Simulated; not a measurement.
**Si₅₄BO (charge +1): geometry relaxation (part 1 of 5)**

The run: geometry relaxation of Si₅₄BO (defect cell, 56 atoms in the cell, total charge +1). Method and program: DFT PBE, scalar-relativistic, plane waves, PAW, no spin polarisation.

The structure derives from an entry of the Crystallography Open Database. Figures and captions count atoms from 1; the log counts them from 0 in places.

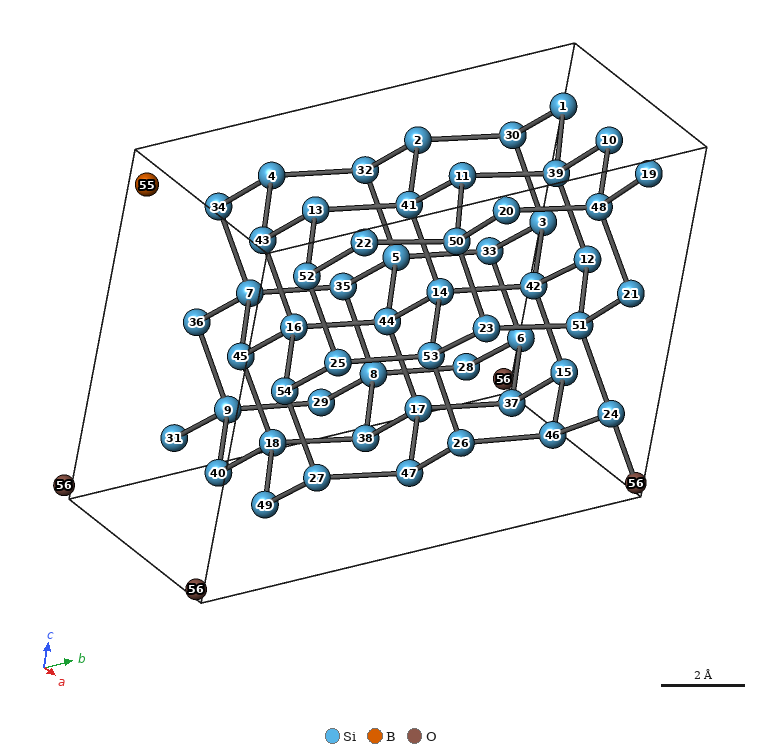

Fig. 1: The structure as given in the input (ball-and-stick view of the cell of the calculation, seen slightly off an axis; atoms are numbered from 1 in the order of the input).

## The input
```yaml
crystal:
  lattice:
    - [-8.2045149753, 8.2045149753, 0.0]
    - [0.0, 8.2045149753, -8.2045149753]
    - [-8.2045149753, 0.0, -8.2045149753]
  atoms:
    - { symbol: Si, position: [0.2607179145, 0.9073387858, 0.9245433293] }
    - { symbol: Si, position: [0.2479030888, 0.5804065802, 0.923856443] }
    - { symbol: Si, position: [0.2485024769, 0.915649023, 0.5874260567] }
    - { symbol: Si, position: [0.2479029755, 0.2477445121, 0.9238396997] }
    - { symbol: Si, position: [0.2486930836, 0.5812318052, 0.5887660905] }
    - { symbol: Si, position: [0.2510365078, 0.913729141, 0.2566642444] }
    - { symbol: Si, position: [0.2485101859, 0.2483478961, 0.5874183937] }
    - { symbol: Si, position: [0.2510322291, 0.578503431, 0.2566644961] }
    - { symbol: Si, position: [0.248579834, 0.2483879893, 0.2545687614] }
    - { symbol: Si, position: [0.582118897, 0.9153559855, 0.9204716608] }
    - { symbol: Si, position: [0.5821206605, 0.5819731436, 0.9204738027] }
    - { symbol: Si, position: [0.5873333484, 0.9154443746, 0.5816984179] }
    - { symbol: Si, position: [0.5807098455, 0.2477040098, 0.9237922331] }
    - { symbol: Si, position: [0.5813879625, 0.5812416363, 0.5887631442] }
    - { symbol: Si, position: [0.5786551695, 0.9137249497, 0.2566626803] }
    - { symbol: Si, position: [0.5813927921, 0.2485259393, 0.5887575954] }
    - { symbol: Si, position: [0.5818714384, 0.5817181502, 0.2546112203] }
    - { symbol: Si, position: [0.5786639852, 0.2508747039, 0.2566578323] }
    - { symbol: Si, position: [0.9074575497, 0.9073495382, 0.9245311918] }
    - { symbol: Si, position: [0.9154948019, 0.5819581252, 0.9205070576] }
    - { symbol: Si, position: [0.9156085099, 0.9154293463, 0.5817396881] }
    - { symbol: Si, position: [0.9074816189, 0.2605605945, 0.9245220211] }
    - { symbol: Si, position: [0.9156087727, 0.587132244, 0.5817499404] }
    - { symbol: Si, position: [0.9207408369, 0.9205919609, 0.2380077698] }
    - { symbol: Si, position: [0.9157984208, 0.2483623732, 0.5873944763] }
    - { symbol: Si, position: [0.9138696822, 0.5784979426, 0.2566888429] }
    - { symbol: Si, position: [0.9138771544, 0.2508653563, 0.256683554] }
    - { symbol: Si, position: [0.1710726814, 0.8254044916, 0.1780524787] }
    - { symbol: Si, position: [0.1641237905, 0.4982528466, 0.1735685595] }
    - { symbol: Si, position: [0.1650233208, 0.8342540253, 0.8356972072] }
    - { symbol: Si, position: [0.1641307633, 0.1639852514, 0.1735557857] }
    - { symbol: Si, position: [0.165208831, 0.4980597003, 0.8385840804] }
    - { symbol: Si, position: [0.1653184983, 0.8310334294, 0.5058716457] }
    - { symbol: Si, position: [0.1650113531, 0.1649402904, 0.8356877087] }
    - { symbol: Si, position: [0.165319087, 0.4976998427, 0.5058696107] }
    - { symbol: Si, position: [0.1651906891, 0.1650365914, 0.5046620927] }
    - { symbol: Si, position: [0.4990734546, 0.8314724629, 0.1704554276] }
    - { symbol: Si, position: [0.4990692389, 0.4989184317, 0.170457988] }
    - { symbol: Si, position: [0.5076902721, 0.8311479821, 0.8299341474] }
    - { symbol: Si, position: [0.498448782, 0.1639793254, 0.1735157115] }
    - { symbol: Si, position: [0.4982413588, 0.498044968, 0.8385774185] }
    - { symbol: Si, position: [0.4978561719, 0.8310418832, 0.5058708018] }
    - { symbol: Si, position: [0.4982400266, 0.1650576883, 0.8385703177] }
    - { symbol: Si, position: [0.4984640405, 0.4982993977, 0.5048561602] }
    - { symbol: Si, position: [0.4978607441, 0.1651506818, 0.5058652] }
    - { symbol: Si, position: [0.8255592102, 0.8253929111, 0.1780551492] }
    - { symbol: Si, position: [0.8316275435, 0.4989049904, 0.1704865264] }
    - { symbol: Si, position: [0.8312975473, 0.8311039414, 0.8299716331] }
    - { symbol: Si, position: [0.825572258, 0.1709127391, 0.1780427235] }
    - { symbol: Si, position: [0.8313009383, 0.5075270284, 0.8299852522] }
    - { symbol: Si, position: [0.836409327, 0.8361988648, 0.4911045402] }
    - { symbol: Si, position: [0.8345438657, 0.1648728913, 0.8356367312] }
    - { symbol: Si, position: [0.831192425, 0.4977014673, 0.5058855712] }
    - { symbol: Si, position: [0.8311959062, 0.1651395455, 0.5058818285] }
    - { symbol: B, position: [0.0350854716, 0.0314626204, -0.0996779517] }
    - { symbol: O, position: [-0.0132458098, -0.0131989472, 0.0395602627] }
  host:
    lattice:
      - [0.0, 2.7348383251, 2.7348383251]
      - [2.7348383251, 0.0, 2.7348383251]
      - [2.7348383251, 2.7348383251, 0.0]
    atoms:
      - { symbol: Si, position: [0.75, 0.75, 0.75] }
      - { symbol: Si, position: [0.5, 0.5, 0.5] }
total_charge: 1
basis:
  ecutwfc: 420
  xc_grid: 2
kpoints:
  mp_grid: { grid: [2, 2, 2], shift: [0.0, 0.0, 0.0] }
hamiltonian:
  xc: pbe
scf:
  occupations: { method: gaussian, width: 0.01 }
output:
  forces: true
  stress: false
  eigenvalues: true
  charged_corrections:
    defect_position: [0.0, 0.0, 0.0]
    epsilon: [[12.9813, 0.0, 0.0], [0.0, 12.9813, 0.0], [0.0, 0.0, 12.9813]]
  write_density: true
  write_potential: true
  elf: true
  volumetric_format: npy
relax:
  adjacent_minimum: "off"
  f_tol: 0.025
  max_steps: 60
```

Run on 4 threads of Arm Neoverse V2, 24 GiB of memory available, shared host.

Launch command:
```bash
dft run input.yaml --threads 4 --pin off --max-ram 10240MiB --backend cpu --events-out ev --progress --plain --runs-dir out
```

## What the program printed
```
Engine: dft, aarch64-unknown-linux-gnu
Pseudopotentials: kind: paw
Pseudopotential: Si, paw, valence charge 4, recommended cutoff 420 eV (normal), Si.paw
Pseudopotential: B, paw, valence charge 3, recommended cutoff 420 eV (normal), B.paw
Pseudopotential: O, paw, valence charge 6, recommended cutoff 420 eV (normal), O.paw
Functional definition: PBE
  parameter kappa = 0.804
  parameter beta = 0.06672455060314922
  exchange = pbe_x(kappa = kappa, mu = beta*pi^2/3)
  correlation = pbe_c(beta = beta)
Crystal: 56 atoms, lattice volume = 1104.559 Å³
Basis set: ecut = 420 eV, 21595 PW (Γ), exchange–correlation on 160×160×160 points (8 copies of the dense FFT grid, shifted against one another)
Bands: 168, of which v1, the nominal top of the filled ones, is band 112 counted from 1 (111 counted from 0)
Symmetry: 1 space group operations
Space group: P1 (ITA 1), of the structure as read, at distance tolerance 1.0e-4 Å
k-points: 8
Non-local potential: Si, projectors of the file, l = 0: 2, l = 1: 2, l = 2: 2
Non-local potential: B, projectors of the file, l = 0: 2, l = 1: 2, l = 2: 1
Non-local potential: O, projectors of the file, l = 0: 2, l = 1: 2, l = 2: 1
PAW form: soft (Blöchl's): semilocal exchange-correlation on the pseudo side does not see the compensation charge
PAW one-centre angular grid: Si, 110 points (default); XC on 64 Gauss nodes
PAW one-centre angular grid: B, 110 points (default); XC on 64 Gauss nodes
PAW one-centre angular grid: O, 110 points (default); XC on 64 Gauss nodes
Initial density: superposition of atomic densities (neutral atoms scaled as one to the charged cell's electrons: chi_scale 0, normalization atom), corrected by the library's trained network
Initial wavefunctions: pseudopotential atomic-orbital guess
Functional: x = pbe(κ = 0.804, μ = 0.2195149727645171), c = pbe(β = 0.06672455060314922)
SCF iter   1: F=—  HF=-35058.714018 eV  |F-HF|=—  |Δ(HF+E_count)|=         —  Δρ=3.09e-3  dr2=2.94e-1  ethr=1.77e-3  ⟨swp⟩=6.8  Hψ=6509  notcnv=0  defer=137
preconditioner: auto → Kerker (q_TF=auto, 2.091 Å⁻¹)  [metal: Δε(μ)=0.000 eV  Ē_g=7.873 eV  σ=0.010 eV  W_gap=0.02  n_scr=168 (ndim 8)  ℏωp=16.6 eV  f_vac=0.000  D(μ)=29.72/eV (n_scr^D=180)]
SCF iter   2: F=—  HF=-35058.682743 eV  |F-HF|=—  |Δ(HF+E_count)|=   3.13e-2  Δρ=1.65e-3  dr2=1.01e-1  ethr=1.31e-4  ⟨swp⟩=2.0  Hψ=2491  notcnv=0  defer=369
preconditioner: auto → Resta (q_TF=auto, 2.091 Å⁻¹)  ε∞=5.5  [insulator: Δε(μ)=0.266 eV  Ē_g=7.866 eV  σ=0.010 eV  W_gap=0.51  n_scr=168 (ndim 8)  ℏωp=16.6 eV  f_vac=0.000  D(μ)=31.79/eV (n_scr^D=228)  ε∞_Penn≈5.5]
SCF iter   3: F=—  HF=-35058.665345 eV  |F-HF|=—  |Δ(HF+E_count)|=   1.74e-2  Δρ=1.11e-3  dr2=2.04e-2  ethr=4.51e-5  ⟨swp⟩=2.8  Hψ=1935  notcnv=0  defer=395
SCF iter   4: F=—  HF=-35058.661510 eV  |F-HF|=—  |Δ(HF+E_count)|=   3.83e-3  Δρ=2.38e-4  dr2=1.10e-3  ethr=9.10e-6  ⟨swp⟩=2.6  Hψ=1901  notcnv=0  defer=396
SCF iter   5: F=—  HF=-35058.661819 eV  |F-HF|=—  |Δ(HF+E_count)|=   3.09e-4  Δρ=7.93e-5  dr2=1.70e-4  ethr=4.89e-7  ⟨swp⟩=2.5  Hψ=2048  notcnv=0  defer=396
SCF iter   6: F=-35058.661834 eV  HF=-35058.661831 eV  |F-HF|=3.83e-6  |Δ(HF+E_count)|=   1.16e-5  Δρ=2.53e-5  dr2=1.18e-5  ethr=6.98e-9  ⟨swp⟩=20.0  Hψ=13988  notcnv=0
SCF 1 converged in 6 iterations: F = -35058.661834 eV  dr2 = 1.18e-5
  greatest PAW one-centre occupation: 0.876 electrons in one spin orbital (limit 2), on the O atom at site 55 (counted from 0), in its partial waves of l = 0
relax step   1: F+E_penalty+E_count = -35058.66183437 eV  Δ(F+E_penalty+E_count) = +0.000e0 eV  max|allowed force component| = 4.303e-1 eV/Å  Δτ_max = 0.0000 Å  (6 SCF iters, dr2 threshold 1.56e-5 eV, accepted)
Initial density: handed on by an earlier stage of this run
Initial wavefunctions: those handed on with the density
iter 1 solved again at ethr=4.77e-6 eV; its pass at ethr=3.10e-3 eV (dr2=1.07e-2 eV) is discarded
SCF iter   1: F=—  HF=-35058.683405 eV  |F-HF|=—  |Δ(HF+E_count)|=         —  Δρ=1.19e-3  dr2=1.19e-2  ethr=4.77e-6  ⟨swp⟩=3.0  Hψ=4207  notcnv=0  defer=396
preconditioner: auto → Kerker (q_TF=auto, 2.091 Å⁻¹)  [metal: Δε(μ)=0.002 eV  Ē_g=7.865 eV  σ=0.010 eV  W_gap=0.13  n_scr=168 (ndim 8)  ℏωp=16.6 eV  f_vac=0.000  D(μ)=29.39/eV (n_scr^D=180)]
SCF iter   2: F=—  HF=-35058.681658 eV  |F-HF|=—  |Δ(HF+E_count)|=   1.75e-3  Δρ=6.38e-4  dr2=3.87e-3  ethr=4.77e-6  ⟨swp⟩=2.0  Hψ=1838  notcnv=0  defer=396
SCF iter   3: F=—  HF=-35058.680989 eV  |F-HF|=—  |Δ(HF+E_count)|=   6.68e-4  Δρ=1.75e-4  dr2=4.90e-4  ethr=1.73e-6  ⟨swp⟩=2.0  Hψ=1846  notcnv=0  defer=396
SCF iter   4: F=—  HF=-35058.680926 eV  |F-HF|=—  |Δ(HF+E_count)|=   6.31e-5  Δρ=7.54e-5  dr2=1.87e-4  ethr=2.19e-7  ⟨swp⟩=2.0  Hψ=1843  notcnv=0  defer=396
SCF iter   5: F=—  HF=-35058.680902 eV  |F-HF|=—  |Δ(HF+E_count)|=   2.41e-5  Δρ=2.20e-5  dr2=4.32e-5  ethr=8.35e-8  ⟨swp⟩=2.0  Hψ=1837  notcnv=0  defer=396
SCF iter   6: F=-35058.680894 eV  HF=-35058.680896 eV  |F-HF|=2.14e-6  |Δ(HF+E_count)|=   6.13e-6  Δρ=6.71e-6  dr2=3.18e-6  ethr=5.17e-9  ⟨swp⟩=19.2  Hψ=13625  notcnv=0
SCF 2 converged in 6 iterations: F = -35058.680894 eV  dr2 = 3.18e-6
  greatest PAW one-centre occupation: 0.877 electrons in one spin orbital (limit 2), on the O atom at site 55 (counted from 0), in its partial waves of l = 0
relax step   2: F+E_penalty+E_count = -35058.68089385 eV  Δ(F+E_penalty+E_count) = -1.906e-2 eV  max|allowed force component| = 2.049e-1 eV/Å  Δτ_max = 0.0342 Å  (6 SCF iters, dr2 threshold 1.16e-5 eV, accepted)
[... from here on the SCF iterations and repeated set-up lines of each step are left out, up to the last step ...]
SCF 3 converged in 5 iterations: F = -35058.683411 eV  dr2 = 8.94e-7
relax step   3: F+E_penalty+E_count = -35058.68341143 eV  Δ(F+E_penalty+E_count) = -2.518e-3 eV  max|allowed force component| = 3.491e-2 eV/Å  Δτ_max = 0.0114 Å  (5 SCF iters, dr2 threshold 2.62e-6 eV, accepted)
SCF 4 converged in 6 iterations: F = -35058.683734 eV  dr2 = 2.78e-8
relax step   4: F+E_penalty+E_count = -35058.68373442 eV  Δ(F+E_penalty+E_count) = -3.230e-4 eV  max|allowed force component| = 2.277e-2 eV/Å  Δτ_max = 0.0034 Å  (6 SCF iters, accepted)
SCF 5 converged in 5 iterations: F = -35058.683805 eV  dr2 = 8.70e-8
relax step   5: F+E_penalty+E_count = -35058.68380536 eV  Δ(F+E_penalty+E_count) = -7.094e-5 eV  max|allowed force component| = 1.610e-2 eV/Å  Δτ_max = 0.0015 Å  (5 SCF iters, accepted)
SCF 6 converged in 6 iterations: F = -35058.683905 eV  dr2 = 7.20e-8
relax step   6: F+E_penalty+E_count = -35058.68390483 eV  Δ(F+E_penalty+E_count) = -9.947e-5 eV  max|allowed force component| = 5.982e-3 eV/Å  Δτ_max = 0.0046 Å  (6 SCF iters, accepted)
SCF 7 converged in 5 iterations: F = -35058.683934 eV  dr2 = 1.36e-8
relax step   7: F+E_penalty+E_count = -35058.68393448 eV  Δ(F+E_penalty+E_count) = -2.965e-5 eV  max|allowed force component| = 5.706e-3 eV/Å  Δτ_max = 0.0016 Å  (5 SCF iters, accepted)
SCF 8 converged in 6 iterations: F = -35058.683976 eV  dr2 = 3.98e-9
relax step   8: F+E_penalty+E_count = -35058.68397646 eV  Δ(F+E_penalty+E_count) = -4.198e-5 eV  max|allowed force component| = 1.270e-2 eV/Å  Δτ_max = 0.0044 Å  (6 SCF iters, accepted)
SCF 9 converged in 5 iterations: F = -35058.684007 eV  dr2 = 1.83e-8
relax step   9: F+E_penalty+E_count = -35058.68400690 eV  Δ(F+E_penalty+E_count) = -3.044e-5 eV  max|allowed force component| = 1.090e-2 eV/Å  Δτ_max = 0.0029 Å  (5 SCF iters, accepted)
SCF 10 converged in 5 iterations: F = -35058.684071 eV  dr2 = 8.10e-8
relax step  10: F+E_penalty+E_count = -35058.68407123 eV  Δ(F+E_penalty+E_count) = -6.433e-5 eV  max|allowed force component| = 1.621e-2 eV/Å  Δτ_max = 0.0080 Å  (5 SCF iters, accepted)
SCF 11 converged in 6 iterations: F = -35058.684149 eV  dr2 = 8.42e-9
relax step  11: F+E_penalty+E_count = -35058.68414855 eV  Δ(F+E_penalty+E_count) = -7.732e-5 eV  max|allowed force component| = 2.261e-2 eV/Å  Δτ_max = 0.0106 Å  (6 SCF iters, accepted)
SCF 12 converged in 6 iterations: F = -35058.684467 eV  dr2 = 7.82e-8
relax step  12: F+E_penalty+E_count = -35058.68446711 eV  Δ(F+E_penalty+E_count) = -3.186e-4 eV  max|allowed force component| = 3.354e-2 eV/Å  Δτ_max = 0.0337 Å  (6 SCF iters, accepted)
SCF 13 converged in 5 iterations: F = -35058.685019 eV  dr2 = 1.03e-6
relax step  13: F+E_penalty+E_count = -35058.68501931 eV  Δ(F+E_penalty+E_count) = -5.522e-4 eV  max|allowed force component| = 5.181e-2 eV/Å  Δτ_max = 0.0276 Å  (5 SCF iters, dr2 threshold 1.13e-6 eV, accepted)
SCF 14 converged in 6 iterations: F = -35058.685828 eV  dr2 = 2.22e-7
relax step  14: F+E_penalty+E_count = -35058.68582794 eV  Δ(F+E_penalty+E_count) = -8.086e-4 eV  max|allowed force component| = 9.831e-2 eV/Å  Δτ_max = 0.0441 Å  (6 SCF iters, dr2 threshold 2.68e-6 eV, accepted)
SCF 15 converged in 6 iterations: F = -35058.676853 eV  dr2 = 3.90e-6
relax step  15: F+E_penalty+E_count = -35058.67685264 eV  Δ(F+E_penalty+E_count) = +8.975e-3 eV  max|allowed force component| = 6.794e-1 eV/Å  Δτ_max = 0.1960 Å  (6 SCF iters, dr2 threshold 9.66e-6 eV, rejected (line search))
SCF 16 converged in 8 iterations: F = -35058.692730 eV  dr2 = 1.15e-8
relax step  16: F+E_penalty+E_count = -35058.69273048 eV  Δ(F+E_penalty+E_count) = -6.903e-3 eV  max|allowed force component| = 2.345e-1 eV/Å  Δτ_max = 0.0980 Å  (8 SCF iters, accepted)
SCF 17 converged in 5 iterations: F = -35058.699555 eV  dr2 = 8.66e-6
relax step  17: F+E_penalty+E_count = -35058.69955453 eV  Δ(F+E_penalty+E_count) = -6.824e-3 eV  max|allowed force component| = 4.554e-1 eV/Å  Δτ_max = 0.0973 Å  (5 SCF iters, dr2 threshold 5.50e-5 eV, accepted)
SCF 18 converged in 4 iterations: F = -35058.704390 eV  dr2 = 4.62e-5
relax step  18: F+E_penalty+E_count = -35058.70439013 eV  Δ(F+E_penalty+E_count) = -4.836e-3 eV  max|allowed force component| = 5.228e-1 eV/Å  Δτ_max = 0.0410 Å  (4 SCF iters, dr2 threshold 1.00e-4 eV, accepted)
SCF 19 converged in 4 iterations: F = -35058.712973 eV  dr2 = 4.83e-5
relax step  19: F+E_penalty+E_count = -35058.71297253 eV  Δ(F+E_penalty+E_count) = -8.582e-3 eV  max|allowed force component| = 4.911e-1 eV/Å  Δτ_max = 0.0430 Å  (4 SCF iters, dr2 threshold 1.00e-4 eV, accepted)
SCF 20 converged in 6 iterations: F = -35058.736806 eV  dr2 = 1.05e-5
relax step  20: F+E_penalty+E_count = -35058.73680561 eV  Δ(F+E_penalty+E_count) = -2.383e-2 eV  max|allowed force component| = 4.720e-1 eV/Å  Δτ_max = 0.2000 Å  (6 SCF iters, dr2 threshold 1.00e-4 eV, accepted)
SCF 21 converged in 5 iterations: F = -35058.718954 eV  dr2 = 8.52e-5
relax step  21: F+E_penalty+E_count = -35058.71895441 eV  Δ(F+E_penalty+E_count) = +1.785e-2 eV  max|allowed force component| = 1.208e0 eV/Å  Δτ_max = 0.1612 Å  (5 SCF iters, dr2 threshold 1.00e-4 eV, rejected (line search))
SCF 22 converged in 8 iterations: F = -35058.763455 eV  dr2 = 5.15e-8
relax step  22: F+E_penalty+E_count = -35058.76345476 eV  Δ(F+E_penalty+E_count) = -2.665e-2 eV  max|allowed force component| = 2.235e-1 eV/Å  Δτ_max = 0.0806 Å  (8 SCF iters, accepted)
SCF 23 converged in 6 iterations: F = -35058.764057 eV  dr2 = 1.38e-6
relax step  23: F+E_penalty+E_count = -35058.76405683 eV  Δ(F+E_penalty+E_count) = -6.021e-4 eV  max|allowed force component| = 3.160e-1 eV/Å  Δτ_max = 0.0971 Å  (6 SCF iters, dr2 threshold 1.12e-5 eV, accepted)
SCF 24 converged in 6 iterations: F = -35058.764033 eV  dr2 = 4.41e-6
relax step  24: F+E_penalty+E_count = -35058.76403277 eV  Δ(F+E_penalty+E_count) = +2.406e-5 eV  max|allowed force component| = 4.231e-1 eV/Å  Δτ_max = 0.1500 Å  (6 SCF iters, dr2 threshold 2.24e-5 eV, rejected (line search))
SCF 25 converged in 9 iterations: F = -35058.764057 eV  dr2 = 8.72e-9
relax step  25: F+E_penalty+E_count = -35058.76405750 eV  Δ(F+E_penalty+E_count) = -6.690e-7 eV  max|allowed force component| = 3.154e-1 eV/Å  Δτ_max = 0.0000 Å  (9 SCF iters, accepted)
SCF 26 converged in 5 iterations: F = -35058.764021 eV  dr2 = 3.39e-5
relax step  26: F+E_penalty+E_count = -35058.76402061 eV  Δ(F+E_penalty+E_count) = +3.689e-5 eV  max|allowed force component| = 4.221e-1 eV/Å  Δτ_max = 0.1500 Å  (5 SCF iters, dr2 threshold 9.91e-5 eV, rejected (line search))
SCF 27 converged in 8 iterations: F = -35058.786465 eV  dr2 = 3.25e-8
relax step  27: F+E_penalty+E_count = -35058.78646545 eV  Δ(F+E_penalty+E_count) = -2.241e-2 eV  max|allowed force component| = 8.969e-2 eV/Å  Δτ_max = 0.0722 Å  (8 SCF iters, accepted)
SCF 28 converged in 6 iterations: F = -35058.783413 eV  dr2 = 1.07e-7
relax step  28: F+E_penalty+E_count = -35058.78341286 eV  Δ(F+E_penalty+E_count) = +3.053e-3 eV  max|allowed force component| = 9.764e-2 eV/Å  Δτ_max = 0.0750 Å  (6 SCF iters, dr2 threshold 6.50e-7 eV, rejected (line search))
SCF 29 converged in 7 iterations: F = -35058.789379 eV  dr2 = 7.36e-8
relax step  29: F+E_penalty+E_count = -35058.78937922 eV  Δ(F+E_penalty+E_count) = -2.914e-3 eV  max|allowed force component| = 4.492e-2 eV/Å  Δτ_max = 0.0355 Å  (7 SCF iters, accepted)
SCF 30 converged in 7 iterations: F = -35058.788692 eV  dr2 = 4.05e-8
relax step  30: F+E_penalty+E_count = -35058.78869214 eV  Δ(F+E_penalty+E_count) = +6.871e-4 eV  max|allowed force component| = 4.570e-2 eV/Å  Δτ_max = 0.0375 Å  (7 SCF iters, rejected (line search))
SCF iter   1: F=—  HF=-35058.790215 eV  |F-HF|=—  |Δ(HF+E_count)|=         —  Δρ=5.67e-4  dr2=3.63e-3  ethr=1.93e-5  ⟨swp⟩=3.6  Hψ=2756  notcnv=0  defer=399
preconditioner: auto → Resta (q_TF=auto, 2.091 Å⁻¹)  ε∞=5.5  [insulator: Δε(μ)=0.137 eV  Ē_g=7.852 eV  σ=0.010 eV  W_gap=1.00  n_scr=168 (ndim 8)  ℏωp=16.6 eV  f_vac=0.000  D(μ)=0.00/eV (n_scr^D=0)  ε∞_Penn≈5.5]
SCF iter   2: F=—  HF=-35058.789684 eV  |F-HF|=—  |Δ(HF+E_count)|=   5.30e-4  Δρ=2.82e-4  dr2=5.70e-4  ethr=1.62e-6  ⟨swp⟩=2.0  Hψ=2436  notcnv=0  defer=399
SCF iter   3: F=—  HF=-35058.789637 eV  |F-HF|=—  |Δ(HF+E_count)|=   4.67e-5  Δρ=1.28e-4  dr2=1.54e-4  ethr=2.54e-7  ⟨swp⟩=2.0  Hψ=1841  notcnv=0  defer=399
SCF iter   4: F=—  HF=-35058.789626 eV  |F-HF|=—  |Δ(HF+E_count)|=   1.19e-5  Δρ=5.13e-5  dr2=2.96e-5  ethr=6.85e-8  ⟨swp⟩=2.0  Hψ=1841  notcnv=0  defer=399
SCF iter   5: F=—  HF=-35058.790012 eV  |F-HF|=—  |Δ(HF+E_count)|=   3.86e-4  Δρ=1.17e-5  dr2=1.54e-6  ethr=1.32e-8  ⟨swp⟩=2.0  Hψ=1841  notcnv=0  defer=399
SCF iter   6: F=—  HF=-35058.790012 eV  |F-HF|=—  |Δ(HF+E_count)|=   4.07e-7  Δρ=3.50e-6  dr2=1.58e-7  ethr=6.89e-10  ⟨swp⟩=2.0  Hψ=1839  notcnv=0  defer=399
SCF iter   7: F=-35058.790012 eV  HF=-35058.790012 eV  |F-HF|=5.22e-9  |Δ(HF+E_count)|=   1.12e-7  Δρ=8.18e-7  dr2=1.35e-8  ethr=4.46e-11  ⟨swp⟩=16.5  Hψ=10541  notcnv=0
SCF 31 converged in 7 iterations: F = -35058.790012 eV  dr2 = 1.35e-8
relax step  31: F+E_penalty+E_count = -35058.79001248 eV  Δ(F+E_penalty+E_count) = -6.333e-4 eV  max|allowed force component| = 1.880e-2 eV/Å  Δτ_max = 0.0183 Å  (7 SCF iters, accepted)
```
